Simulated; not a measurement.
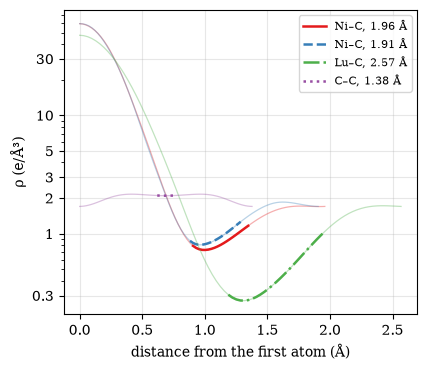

Figure. LuNiC₂. Valence charge density (pseudo) along straight lines between neighbouring atoms. Thin, pale parts lie inside the atomic spheres.

Space group Amm2; a structure from a database of computed crystals, not necessarily the ambient phase; the program warned that a starting moment wasn't kept; spin-polarised, but the moments vanished.

All numbers below come from DFT PBEsol, plane waves, PAW.

The density is the valence pseudo-density of a PAW calculation; it isn't the true density close to the nuclei.

What can be read from the curves?

Ni–C (1.96 Å): ρ is about 0.73 e/Å³ halfway.
Ni–C (1.91 Å): the density is about 0.81 e/Å³ at the midpoint.
Lu–C (2.57 Å): ρ at the midpoint is about 0.27 e/Å³.
C–C (1.38 Å): ρ at the midpoint is about 2.1 e/Å³.

Cost: the run behind this (4 atoms in its input) took 59 s (wall time) on one thread of Arm Neoverse V2. The host was shared, so the time is rough. The program was a development build.
